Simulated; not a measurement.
# MnPd: constrained or rigid moments?

MnPd, tetragonal, space group P4/mmm (No. 123); a = 2.877 Å and c = 3.585 Å. Both sets of couplings belong to the same antiferromagnetic state, computed with PBEsol (a plane-wave cutoff of 420 eV and 7 × 14 × 12 k-points for the magnetic cell of 4 atoms). One comes from small turns of the moments, whose directions were held while everything else could respond; the other from the magnetic force theorem: the moments turn rigidly by small angles and nothing else responds. Energies follow E = −Σ J(ij) e(i)·e(j) with each pair counted twice, so J > 0 favours parallel moments.

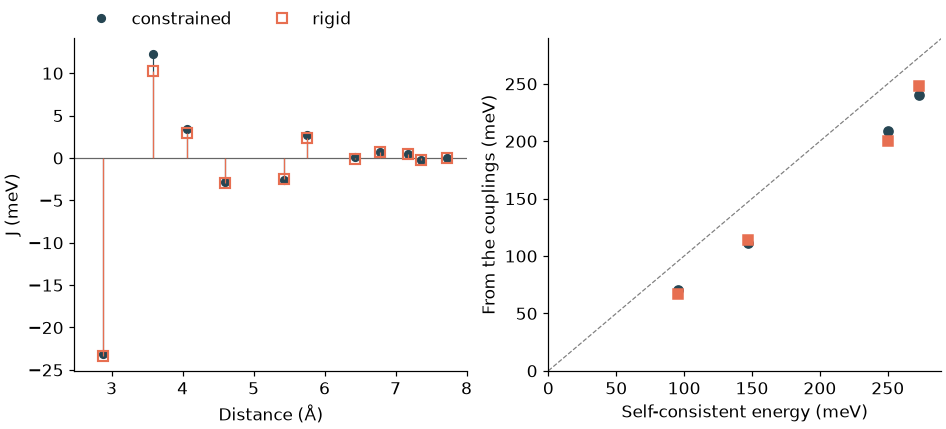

At 2.88 Å, where coupling is strongest, J is −23.2 meV with constrained and −23.3 meV with rigid moments. The second plot sets the energies of four other collinear orders, as the couplings predict them, against self-consistent runs (all per magnetic atom and from this state). The constrained set is off by 41.7 meV at most, the rigid one by 50.7 meV, and neither is better throughout. Rigid moments are the cheaper approximation; they can miss the size of a coupling and at times its sign. The measured Néel temperature is about 780 K (arXiv:2003.11569), though the pattern of that order isn't compared here.

What the underlying runs cost (PBEsol, spin-polarised, MnPd, cutoff 420 eV), all on 4 threads of Arm Neoverse V1, shared host:

| run | atoms | k-mesh | runs | wall time |
| --- | --- | --- | --- | --- |
| SCF | 2 | 14×14×12 | 1 | 5.7 s |
| SCF | 4 | 13×13×13 | 1 | 7.4 s |
| SCF | 4 | 13×11×11 | 1 | 11 s |
| SCF | 4 | 14×7×12 | 1 | 11 s |
| SCF, exchange couplings and bands, from a saved state | 4 | 7×14×12 | 2 | 57 s to 16 min each |

Each time is that of one step. Some steps read the files of earlier runs, which need not all be listed here.
